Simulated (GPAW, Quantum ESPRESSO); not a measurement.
# X-ray absorption near the N K edge of Ta₂N beside the emission into the same level

Ta₂N in the trigonal space group P3̄m1, a = 3.113 Å and c = 4.870 Å. Nearest to the absorbing atom are six Ta at 2.18 Å. The N K edge was computed with LDA in GPAW, from dipole transitions into the empty bands. The core level stays filled, so the final states are those of the ground state. The lines are broadened by a Gaussian of 0.9 eV full width that widens to 3.5 eV at 25 eV.

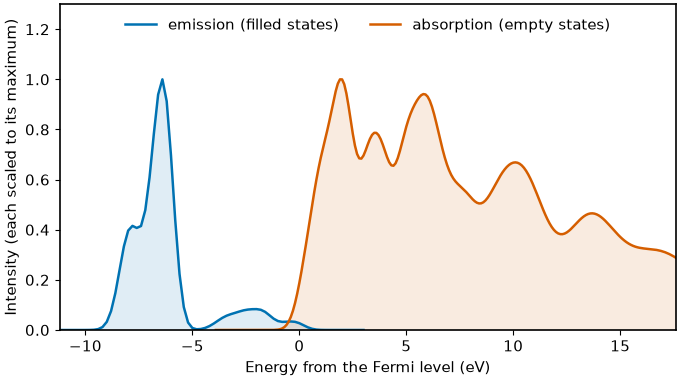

The emission is strongest 6.4 eV below the Fermi level, the absorption 1.9 eV above it. There is no gap on the mesh used, so the filled and empty parts meet. Both parts show the p character at the N atom: emission that of the filled bands, absorption that of the empty ones. Such bands belong to the neighbours as well. Part of the fall towards the end of the range may be lost weight, since the method's partial waves grow incomplete there. The missing core hole would change the absorption, in the first few eV most of all. Whether Ta₂N takes this structure at room conditions isn't tested here.

Wall times of the underlying runs (LDA, Ta2N, 3 atoms), all on 4 MPI ranks of Arm Neoverse V1, shared host:

| program | run | k-mesh | cutoff | spectrum's k-mesh | empty bands | wall time |
| --- | --- | --- | --- | --- | --- | --- |
| Quantum ESPRESSO's pw.x | SCF | 10×10×6 | 46 Ry | – | – | 8.2 s |
| GPAW | core-level spectrum | 12×12×7 | 500 eV | 9×9×5 | 38 | – |

[This study's Quantum ESPRESSO runs used version 7.5.]
